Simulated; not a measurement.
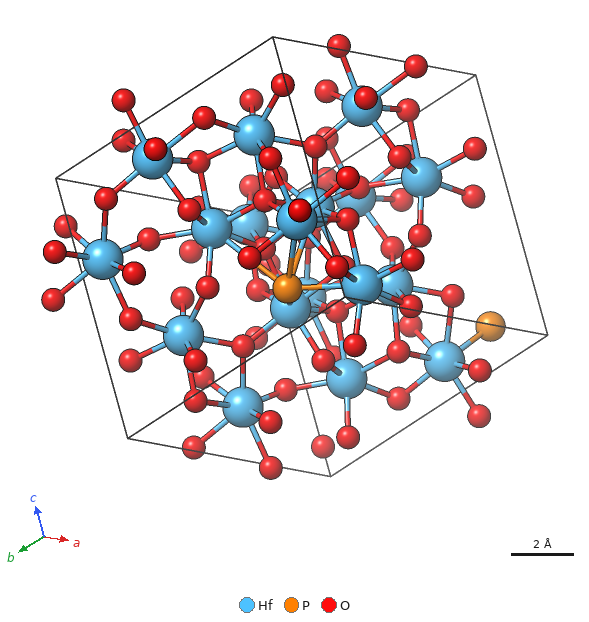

Fig. 1: The structure as given in the input (ball-and-stick view of the cell of the calculation, seen at an oblique angle; bonded neighbours outside the cell are drawn too). An atom can appear more than once, as a periodic image.

Single-point calculation of Hf16PO31 (charge −1) (part 1 of 2)

Hf16PO31 (defect cell, 48 atoms in the cell, total charge −1), computed with DFT PBE, scalar-relativistic, plane waves, PAW, spin-polarised.

The structure derives from a Materials Project entry.

**Input**
```yaml
crystal:
  lattice:
    - [-5.219463, 5.004764, 5.032685]
    - [5.219463, -5.004764, 5.032685]
    - [5.219463, 5.004764, -5.032685]
  atoms:
    - { symbol: Hf, position: [0.2682470978, 0.1205070116, 0.1517268675], spin: 0.2 }
    - { symbol: Hf, position: [0.7614447258, 0.6527211348, 0.1525455003] }
    - { symbol: Hf, position: [0.7547227791, 0.137859116, 0.645368289] }
    - { symbol: Hf, position: [0.2565467807, 0.6380957307, 0.6480235253] }
    - { symbol: Hf, position: [0.0175627778, 0.1167868178, 0.3634469152] }
    - { symbol: Hf, position: [0.5327551048, 0.6232246542, 0.3752587399], spin: 0.2 }
    - { symbol: Hf, position: [0.4967273269, 0.0992579331, 0.8602736753] }
    - { symbol: Hf, position: [0.0051060591, 0.6045790509, 0.8604477669] }
    - { symbol: Hf, position: [0.9439499198, 0.3888000157, 0.1028192209], spin: 0.2 }
    - { symbol: Hf, position: [0.4933878091, 0.8869034812, 0.1316518321] }
    - { symbol: Hf, position: [0.4864590066, 0.3882661341, 0.6265723761] }
    - { symbol: Hf, position: [0.9956151502, 0.9001844266, 0.634000079] }
    - { symbol: Hf, position: [0.7409444614, 0.356595972, 0.348507452] }
    - { symbol: Hf, position: [0.2396783878, 0.8510022297, 0.3498832597] }
    - { symbol: Hf, position: [0.240754437, 0.3591977061, 0.8532971002] }
    - { symbol: Hf, position: [0.7414174431, 0.8566465933, 0.8522486843] }
    - { symbol: P, position: [0.2102656392, 0.3717920194, 0.2664325126], spin: 0.35 }
    - { symbol: O, position: [0.7329200344, 0.8808870022, 0.2297138938] }
    - { symbol: O, position: [0.7230466715, 0.3707936866, 0.7294221518] }
    - { symbol: O, position: [0.2233612553, 0.8702183284, 0.7277512888] }
    - { symbol: O, position: [0.9752526501, -0.0209193866, 0.1000463582] }
    - { symbol: O, position: [0.48087593, 0.5134482382, 0.1050730953] }
    - { symbol: O, position: [0.4730378209, -0.0101705535, 0.6024033427] }
    - { symbol: O, position: [0.9758401771, 0.4941059562, 0.6004426001] }
    - { symbol: O, position: [0.4775071328, 0.1104767473, 0.0950636969] }
    - { symbol: O, position: [0.9683056223, 0.6270486529, 0.0922965073] }
    - { symbol: O, position: [0.9785237994, 0.1248442023, 0.5976803205] }
    - { symbol: O, position: [0.4803530719, 0.6235657581, 0.5960903281], spin: 0.07 }
    - { symbol: O, position: [0.7054410834, 0.378869864, 0.1003564178] }
    - { symbol: O, position: [0.2269105953, 0.8649729538, 0.1044302464] }
    - { symbol: O, position: [0.2309410738, 0.3815701596, 0.6130785008] }
    - { symbol: O, position: [0.7384924632, 0.88677832, 0.6170245316] }
    - { symbol: O, position: [0.2851553239, 0.1189511247, 0.4057165029] }
    - { symbol: O, position: [0.7853179643, 0.6357720735, 0.4054613405] }
    - { symbol: O, position: [0.7612764581, 0.1235563711, 0.8970453698] }
    - { symbol: O, position: [0.2689146726, 0.6269563793, 0.8999989923] }
    - { symbol: O, position: [0.5315877992, 0.3709603133, 0.3946364253] }
    - { symbol: O, position: [0.0267401844, 0.8793620182, 0.3969053883] }
    - { symbol: O, position: [0.0166882105, 0.3678061455, 0.8911948827] }
    - { symbol: O, position: [0.5179790828, 0.86227589, 0.8880743148] }
    - { symbol: O, position: [0.6407559878, 0.1220946396, 0.396560218] }
    - { symbol: O, position: [0.127326682, 0.6204044549, 0.3927354599], spin: 0.07 }
    - { symbol: O, position: [0.1563824019, 0.1304187759, 0.9089624328] }
    - { symbol: O, position: [0.6414745937, 0.6200161435, 0.8921388934] }
    - { symbol: O, position: [0.8691817602, 0.2304989682, 0.2574384101] }
    - { symbol: O, position: [0.4120198236, 0.7594084493, 0.2843195372] }
    - { symbol: O, position: [0.3898158819, 0.2443125791, 0.7692113792] }
    - { symbol: O, position: [0.8986156026, 0.7494153834, 0.7703104047] }
magnetization:
  spin_polarized: true
total_charge: -1
basis:
  ecutwfc: 420
  fft_grid_basis: typed
kpoints:
  mp_grid: { grid: [2, 2, 2] }
hamiltonian:
  xc: pbe
  pseudopotentials: { kind: paw }
scf:
  occupations: { method: gaussian, width: 0.05 }
output:
  forces: true
  stress: false
  eigenvalues: true
  bader: true
  write_density: true
  volumetric_format: npy
  populations: true
```

Hardware: 4 threads of Intel Xeon @ 2.50GHz (Skylake/Cascade Lake), 16 GiB of memory available, shared host.

Command:
```bash
dft run input.yaml --threads 4 --pin off --max-ram 10240MiB --backend cpu --events-out ev --progress --plain --runs-dir out
```

**Output**
```
Engine: dft, x86_64-unknown-linux-gnu
Pseudopotentials: kind: paw
Pseudopotential: Hf, paw, valence charge 26, recommended cutoff 420 eV (normal), Hf.paw
Pseudopotential: P, paw, valence charge 5, recommended cutoff 420 eV (normal), P.paw
Pseudopotential: O, paw, valence charge 6, recommended cutoff 420 eV (normal), O.paw
Functional definition: PBE
  parameter kappa = 0.804
  parameter beta = 0.06672455060314922
  exchange = pbe_x(kappa = kappa, mu = beta*pi^2/3)
  correlation = pbe_c(beta = beta)
Crystal: 48 atoms, lattice volume = 525.859 Å³
Basis set: ecut = 420 eV, 10293 PW (Γ), exchange–correlation on 120×120×120 points (8 copies of the dense FFT grid, shifted against one another)
Bands: 366, of which v1, the nominal top of the filled ones, is band 304 counted from 1 (303 counted from 0)
Symmetry: 1 space group operations
Space group: P1 (ITA 1), of the structure as read, at distance tolerance 8.1e-5 Å
Magnetic group: BNS 1.1 (UNI 1), of the structure as read, at distance tolerance 8.1e-5 Å
k-points: 8
Non-local potential: Hf, projectors of the file, l = 0: 3, l = 1: 2, l = 2: 2, l = 3: 3
Non-local potential: P, projectors of the file, l = 0: 2, l = 1: 2, l = 2: 2
Non-local potential: O, projectors of the file, l = 0: 2, l = 1: 2, l = 2: 1
PAW form: soft (Blöchl's): semilocal exchange-correlation on the pseudo side does not see the compensation charge
PAW one-centre angular grid: Hf, 590 points (default); XC on 64 Gauss nodes
PAW one-centre angular grid: P, 110 points (default); XC on 64 Gauss nodes
PAW one-centre angular grid: O, 110 points (default); XC on 64 Gauss nodes
Initial density: superposition of atomic densities (chi_scale 0.1, normalization cell, long waves kept (reshape's long-wave potential 0.24 eV rms))
Starting moments: Σ|m| = 1.09 μB on 6 of 48 sites
Initial wavefunctions: pseudopotential atomic-orbital guess
Functional: x = pbe(κ = 0.804, μ = 0.2195149727645171), c = pbe(β = 0.06672455060314922)
SCF iter   1: F=—  HF=-269950.777603 eV  |F-HF|=—  |Δ(HF+E_count)|=         —  Δρ=4.29e-2 (↑4.24e-2 ↓4.29e-2)  dr2=4.11e1  dr2_m=3.71e-2  M=0.000 μB ∫|m|=0.131 μB  β_m=0.30  ethr=3.10e-3  ⟨swp⟩=6.0  Hψ=18040  notcnv=0  defer=505
Mixer restart at iter 1: flushing history
preconditioner: auto → Resta (q_TF=auto, 2.795 Å⁻¹)  ε∞=5.3  [insulator: Δε(μ)=1.127 eV  Ē_g=18.797 eV  σ=0.050 eV  W_gap=1.00  n_scr=196 (ndim 8)  ℏωp=38.9 eV  f_vac=0.000  D(μ)=0.00/eV (n_scr^D=0)  ε∞_Penn≈5.3]
spin=Collinear: Resta preconditioning applied to the charge; magnetization (m = ρ↑ − ρ↓) channel mixes plain (no charge-response kernel on spin).
SCF iter   2: F=—  HF=-269947.427560 eV  |F-HF|=—  |Δ(HF+E_count)|=    3.35e0  Δρ=2.79e-2 (↑2.70e-2 ↓2.79e-2)  dr2=1.88e1  dr2_m=1.87e-2  M=0.000 μB ∫|m|=0.098 μB  β_m=0.52  ethr=3.10e-3  ⟨swp⟩=3.9  Hψ=11477  notcnv=0  defer=879
SCF iter   3: F=—  HF=-269948.991433 eV  |F-HF|=—  |Δ(HF+E_count)|=    1.56e0  Δρ=1.08e-2 (↑1.05e-2 ↓1.08e-2)  dr2=3.32e0  dr2_m=1.18e-3  M=0.000 μB ∫|m|=0.036 μB  β_m=0.57  ethr=3.09e-3  ⟨swp⟩=2.0  Hψ=7521  notcnv=0  defer=879
SCF iter   4: F=—  HF=-269948.962273 eV  |F-HF|=—  |Δ(HF+E_count)|=   2.92e-2  Δρ=4.40e-3 (↑4.40e-3 ↓4.38e-3)  dr2=3.60e-1  dr2_m=5.65e-5  M=0.000 μB ∫|m|=0.007 μB  β_m=0.64  ethr=5.47e-4  ⟨swp⟩=2.8  Hψ=11743  notcnv=0  defer=888
SCF iter   5: F=—  HF=-269949.077852 eV  |F-HF|=—  |Δ(HF+E_count)|=   1.16e-1  Δρ=1.69e-3 (↑1.69e-3 ↓1.69e-3)  dr2=6.47e-2  dr2_m=7.12e-6  M=0.000 μB ∫|m|=0.003 μB  β_m=0.76  ethr=5.92e-5  ⟨swp⟩=2.0  Hψ=10211  notcnv=0  defer=888
SCF iter   6: F=—  HF=-269949.118196 eV  |F-HF|=—  |Δ(HF+E_count)|=   4.03e-2  Δρ=6.43e-4 (↑6.42e-4 ↓6.43e-4)  dr2=7.40e-3  dr2_m=2.51e-7  M=0.000 μB ∫|m|=0.000 μB  β_m=0.74  ethr=1.06e-5  ⟨swp⟩=2.0  Hψ=9438  notcnv=0  defer=888
SCF iter   7: F=—  HF=-269949.118658 eV  |F-HF|=—  |Δ(HF+E_count)|=   4.62e-4  Δρ=3.33e-4 (↑3.32e-4 ↓3.33e-4)  dr2=2.47e-3  dr2_m=1.88e-8  M=0.000 μB ∫|m|=0.000 μB  β_m=0.79  ethr=1.22e-6  ⟨swp⟩=2.0  Hψ=10720  notcnv=0  defer=888
SCF iter   8: F=—  HF=-269949.119818 eV  |F-HF|=—  |Δ(HF+E_count)|=   1.16e-3  Δρ=1.12e-4 (↑1.12e-4 ↓1.12e-4)  dr2=2.36e-4  dr2_m=4.22e-8  M=0.000 μB ∫|m|=0.000 μB  β_m=0.80  ethr=4.07e-7  ⟨swp⟩=2.0  Hψ=10672  notcnv=0  defer=888
SCF iter   9: F=—  HF=-269949.119950 eV  |F-HF|=—  |Δ(HF+E_count)|=   1.32e-4  Δρ=5.38e-5 (↑5.38e-5 ↓5.33e-5)  dr2=4.92e-5  dr2_m=4.52e-9  M=0.000 μB ∫|m|=0.000 μB  β_m=0.70  ethr=3.88e-8  ⟨swp⟩=2.1  Hψ=10674  notcnv=0  defer=888
SCF iter  10: F=—  HF=-269949.119943 eV  |F-HF|=—  |Δ(HF+E_count)|=   7.45e-6  Δρ=2.47e-5 (↑2.47e-5 ↓2.46e-5)  dr2=1.03e-5  dr2_m=7.89e-10  M=0.000 μB ∫|m|=0.000 μB  β_m=0.78  ethr=8.09e-9  ⟨swp⟩=2.2  Hψ=10676  notcnv=0  defer=888
SCF iter  11: F=—  HF=-269949.119951 eV  |F-HF|=—  |Δ(HF+E_count)|=   8.02e-6  Δρ=1.19e-5 (↑1.19e-5 ↓1.19e-5)  dr2=2.81e-6  dr2_m=7.18e-11  M=0.000 μB ∫|m|=0.000 μB  β_m=0.75  ethr=1.69e-9  ⟨swp⟩=2.0  Hψ=10672  notcnv=0  defer=888
SCF iter  12: F=—  HF=-269949.119951 eV  |F-HF|=—  |Δ(HF+E_count)|=   2.39e-7  Δρ=4.00e-6 (↑4.00e-6 ↓3.99e-6)  dr2=2.78e-7  dr2_m=4.32e-11  M=0.000 μB ∫|m|=0.000 μB  β_m=0.77  ethr=4.62e-10  ⟨swp⟩=2.0  Hψ=10528  notcnv=0  defer=888
SCF iter  13: F=—  HF=-269949.119951 eV  |F-HF|=—  |Δ(HF+E_count)|=   2.04e-7  Δρ=1.45e-6 (↑1.44e-6 ↓1.45e-6)  dr2=4.23e-8  dr2_m=1.92e-12  M=0.000 μB ∫|m|=0.000 μB  β_m=0.80  ethr=4.57e-11  ⟨swp⟩=2.0  Hψ=10528  notcnv=0  defer=888
SCF iter  14: F=-269949.119951 eV  HF=-269949.119952 eV  |F-HF|=1.78e-8  |Δ(HF+E_count)|=   3.02e-8  Δρ=9.78e-7 (↑9.78e-7 ↓9.74e-7)  dr2=1.87e-8  dr2_m=1.15e-13  M=0.000 μB ∫|m|=0.000 μB  ethr=6.96e-12  ⟨swp⟩=9.2  Hψ=28355  notcnv=0
SCF 1 converged in 14 iterations: F = -269949.119951 eV  dr2 = 1.87e-8
  greatest PAW one-centre occupation: 0.999 electrons in one spin orbital (limit 2), on the Hf atom at site 14 (counted from 0), in its partial waves of l = 0
```

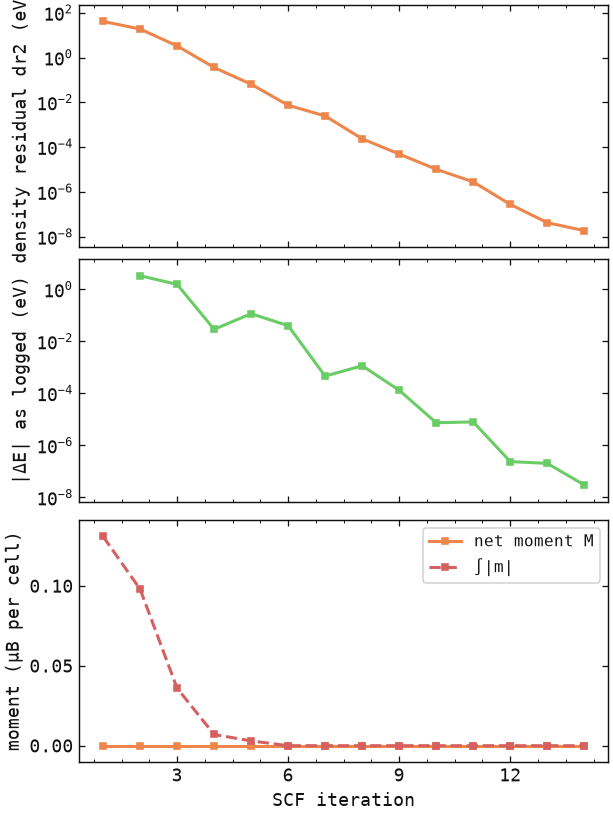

Fig. 2: Convergence of the self-consistent field: density residual dr2, size of the energy change and magnetic moment against the SCF iteration. The residual falls at every step. The net moment stays at 0.0 μB per cell, and ∫|m| falls to zero.

```
WARN: the starting moments were not kept: the SCF closed with an absolute magnetisation of 7.1e-7 μB, where they sum to 1.09 μB in size (6 sites). That is at most 0.1 of that sum. Measured as dr2_m measures the in/out step, that magnetisation stands 1.2e-14 eV from none, at or under the dr2_threshold of 1.0e-7 eV: it is no larger than a step whose dr2_m would equal this threshold. The system may hold no moment; this SCF shows only that its start led to no more than that. To try another start: raise the starting moments (crystal.atoms[].spin, magnetization.per_species, magnetization.initial_magnetization, or on a non-collinear deck that types none of these the spinor_matrix: blocks that start its atoms; where the total moment is fixed, keep their sum and leave initial_magnetization as it is; typed ones take the place of any that the run laid by itself, positive ones on a crystal's lanthanoids without a Hubbard term where scf.initial_density.shell_occupations: [] is typed) or, if the notice of its spin-set hold's release reads "site moments contracting" or "site moments show no strong build", lengthen the hold (scf.mixing.spin_hold: { on: { confirm: 4 } }). Each may lead to a state that holds a moment. A second SCF, from the converged charge density, with the starting moments and any scf.initial_density.shell_occupations laid on it anew, would have followed, and was not run: the deck does not ask for one (magnetization.retry_lost_moments is false, the default). To let it run, set magnetization.retry_lost_moments: true and run the deck again, where that key's refused combinations let it; where memory then withholds it, that run's warning says so.
SCF converged after 14 iterations
Magnetization: 0.0000 μB (304.0000 up, 304.0000 down)
Absolute magnetization: 0.0000 μB (∫|ρ↑−ρ↓|, with the PAW one-centre terms)
Spin contamination: 0.0000 ħ² per cell (⟨S²⟩ above its minimum at these occupations)
Per-site moments (μB) at R_I (Å): [(-7.1913600322107856e-9, 0.8391278334247598), (-2.1206223750535186e-9, 0.839140346800011), (-1.2372665533131658e-9, 0.8242984456976624), (-1.241900825409911e-9, 0.8484662163648832), (-6.914327759318104e-9, 0.8440169561019906), (-5.969175939052876e-9, 0.8319924121957561), (-1.086957841849748e-9, 0.832745744129123), (-1.1844429013384169e-9, 0.8297749431231511), (-5.3694613114811434e-9, 0.8383285906328669), (-1.8734256339976096e-9, 0.8265082863218991), (-2.2334775986314525e-9, 0.8409292695262598), (-2.33962541432443e-9, 0.8353021163286016), (-4.007044557344606e-9, 0.8326718197881948), (-2.7478670687457716e-9, 0.8311190068136715), (-3.2691220456853393e-9, 0.8373265036730315), (-2.7679326781873118e-9, 0.8287637690390325), (6.444883751509555e-8, 0.9743857403212483), (-2.9645280091747943e-10, 0.8265082863218991), (-7.882055893089481e-11, 0.8409292695262598), (-2.53170935867208e-10, 0.8353021163286016), (1.3646606489849457e-8, 0.8287637690390325), (1.2312693133632605e-8, 0.8373265036730315), (7.181413528203726e-11, 0.8311190068136715), (1.9641822926963098e-10, 0.8326718197881948), (4.0648377204985885e-9, 0.8648247174889547), (3.75290691324303e-9, 0.8531502004397283), (3.0952763767208134e-9, 0.88404185159379), (2.8472711827855126e-9, 0.8878629288725541), (3.5531541431882772e-9, 0.8516278308754499), (2.0338191151623377e-9, 0.8391278334247598), (1.343553544263962e-9, 0.8687194836825352), (2.6509797815896854e-9, 0.8654305319145728), (7.715498870320965e-9, 0.8690345437457266), (5.054815674681999e-9, 0.8678030594704841), (4.93753897960872e-9, 0.8383285906328669), (6.75923001428982e-10, 0.8775863493646743), (1.9868188208058887e-8, 0.8500224577563394), (2.999688194486873e-9, 0.8816880930256554), (6.319337563002036e-9, 0.881869039368452), (1.1738347030202142e-9, 0.8727359228726846), (1.7841311675894228e-9, 0.8242984456976624), (6.6707675527979005e-9, 0.8484662163648832), (1.518148099513155e-8, 0.8483438214386926), (2.2540080940541116e-9, 0.839140346800011), (1.4535016160069902e-8, 0.8390971374810123), (1.581777815548659e-8, 0.8319924121957561), (8.650801373091769e-10, 0.832745744129123), (-2.06077455915901e-10, 0.8297749431231511)]
Free energy (F): -269949.119951 eV
Harris-Foulkes:  -269949.119952 eV  (|F-HF|=1.78e-8)
Internal energy: -269949.119951 eV  (E = F + TS)
E sigma→0 (E₀):  -269949.119951 eV
Fermi energy:    19.003428 eV
--- Per-component energies (eV) ---
  E_band       = 867.996280
  E_kinetic    = 12330.273553
  E_local      = -93703.906983  (includes V_loc(G=0)·N_el)
  E_nonlocal   = -18354.266070
  E_hartree    = 43110.364829
  E_xc         = -7180.993729
  E_vxc        = -7281.739168  (∫ρ·V_xc dr)
  E_paw        = -116321.277356  (= ΣΔE_a)
  E_vpaw       = 21656.840821  (= ΣTr[D̂ρ^β])
  E_aug_tail   = 0.077018  (compensation charges beyond the density's cutoff)
  E_ewald      = -89829.391214
  E_smearing   = -0.000000  (= −TS)
  E_closure    = 0.000000  (closes the sum)
  E_deformation_potential = -24.852229  (in the stress; not in F)
  Σ components = -269949.119951   (vs F -269949.119951, Δ=0.00e0)
--- Forces (eV/Å), atoms counted from 1 ---
  atom   1  Hf     1.29139663    -1.20236369     0.49979184
  atom   2  Hf    -0.01889743     0.06470117     0.00837316
  atom   3  Hf     0.07172575     0.23096286     0.00460692
  atom   4  Hf    -1.10187525    -0.29487795     0.25004555
  atom   5  Hf    -0.01478982    -0.14215963     1.00881339
  atom   6  Hf     0.19289916    -0.43661989    -1.38011122
  atom   7  Hf     0.07191727     0.10153469     0.00692524
  atom   8  Hf     0.09242359     0.16707818    -0.04119539
  atom   9  Hf    -0.55895625     1.54487800     0.35182178
  atom  10  Hf     0.07033608    -0.07242850    -0.05010181
  atom  11  Hf     0.04463959    -1.09732121     0.13612557
  atom  12  Hf     0.26509285     0.10639374     0.10731440
  atom  13  Hf    -0.09867730    -0.10691100     0.09659968
  atom  14  Hf    -0.14418524     0.02567154    -0.35572672
  atom  15  Hf     0.14383846     0.20110858    -0.35640098
  atom  16  Hf    -0.02968946    -0.14914256     0.00840685
  atom  17  P     -1.06504139     0.19897431    -0.36379242
  atom  18  O     -0.01066330    -0.06111283    -0.10334540
  atom  19  O     -0.05157913     0.06081151     0.02697396
  atom  20  O      0.03220595     0.04184542     0.03268356
  atom  21  O     -0.12642243     0.02131738    -0.48739174
  atom  22  O     -0.17194989    -0.05425216     0.35299865
  atom  23  O      0.05029872     0.02704541     0.04986002
  atom  24  O      0.07382519     0.00942945    -0.08011881
  atom  25  O     -0.19694268     0.10812483     0.16224469
  atom  26  O      0.06164719    -0.15988045     0.10117210
  atom  27  O      0.03197131    -0.06595468    -0.06793880
  atom  28  O      0.98052818     1.19117916     0.71970198
  atom  29  O      0.14444333    -0.16873602    -0.17735054
  atom  30  O     -0.39742038     0.14826092    -0.35745760
  atom  31  O      0.45892627     0.46678722    -0.43062406
  atom  32  O      0.10012458     0.01864911     0.13936244
  atom  33  O     -0.11094499     0.33116554    -0.21777802
  atom  34  O     -0.14456112     0.12572251     0.04734068
  atom  35  O     -0.09774509    -0.24901003    -0.19740718
  atom  36  O      0.07252938     0.01091709     0.02258290
  atom  37  O     -0.14416456     0.33789995     0.15180452
  atom  38  O      0.11340125    -0.04702505    -0.01317998
  atom  39  O     -0.15369288    -0.40035236     0.15685092
  atom  40  O      0.15178754     0.03264391    -0.02052538
  atom  41  O      0.01268466     0.04875389    -0.02336263
  atom  42  O      1.02123521    -0.50453872     0.34067715
  atom  43  O     -0.99955481    -0.40320064     0.15257615
  atom  44  O      0.06079626     0.14725955    -0.10084126
  atom  45  O      0.13507804    -0.20115417    -0.37067667
  atom  46  O      0.06300055    -0.09424076     0.24056605
```

Time and hardware: the run behind this (48 atoms in its input) took 4.3 min of wall time on 4 threads of Intel Xeon Platinum 8259CL (Skylake/Cascade Lake). The machine was shared, and the program was a development build.
